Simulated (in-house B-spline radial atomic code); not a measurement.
# Cu¹⁴⁺: RPA and GW calculation

- system: Cu¹⁴⁺, configuration [Ne] 3s2 3p3.
- method: RPA, second-order and SOSEX correlation energies and G0W0 (contour deformation) on a scalar-relativistic (spin-free one-electron X2C) mean field, all electrons, B-spline basis (in-house B-spline radial atomic code)

## Input
```
Z = 29
electrons = 15.0
configuration = [Ne] 3s2 3p3
hamiltonian = x2c
method = slater
lmax = 9
rms_radius = 3.8823
spin_polarised = True
box_radius = 5.25
intervals = 95
```

Launched within a batch (the task file carries these settings):
```bash
python <driver script> task.json out
```

The program writes its results to a structured record and prints no log; tables and figures of this report are taken from that record.

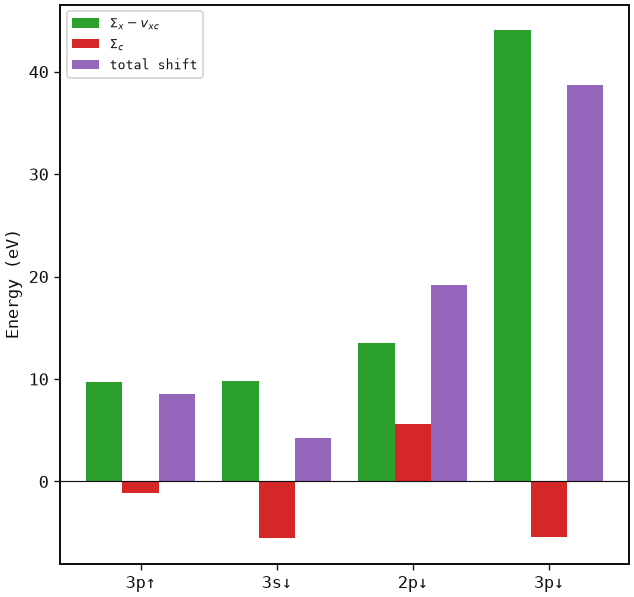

Fig. 1: Parts of the G₀W₀ correction to each level for Cu¹⁴⁺ ([Ne] 3s² 3p³). All-electron spherical atom, scalar X2C, Slater potential start, no spin-orbit coupling, Breit or QED terms; computed with a B-spline radial code. The quasi-particle equation is solved at full frequency; levels of low quasi-particle weight Z are left out. Σ columns are in eV, and Σc holds an estimate for the angular momenta beyond the basis. G₀W₀ moves the highest occupied level, 3p↑, from −488.9 to −480.4 eV (renormalisation factor Z = 0.97). The empty level 3p↓ goes from −473.7 to −435.0 eV.

```tsv
Level	Mean field (eV)	Σx − vxc (eV)	Σc (eV)	Z	G₀W₀ (eV)
3p↑	−488.9	9.7	−1.2	0.97	−480.4
3s↓	−516.6	9.8	−5.5	0.96	−512.4
2p↓	−1444.8	13.5	5.6	0.98	−1425.6
3p↓	−473.7	44.1	−5.4	0.95	−435.0
```

## Key numbers

- outcome: converged
- mean-field total energy: −1561.53790 hartree
- total energy with exact exchange alone: −1561.53790 hartree
- exact exchange energy: −53.43826 hartree
- RPA correlation, extrapolated in the angular momentum of the empty orbitals: −1.08782 hartree
- RPA correlation, as summed: −1.08201 hartree
- direct second-order term: −1.22590 hartree
- second-order exchange term: 0.44685 hartree
- SOSEX term: 0.40673 hartree
- hardware: 1 thread of Intel Xeon (Sapphire Rapids), 16 GiB of memory available, shared host
- wall time: 3.4 s

## Remarks

Limits: spin-orbit coupling, Breit and QED terms are absent.
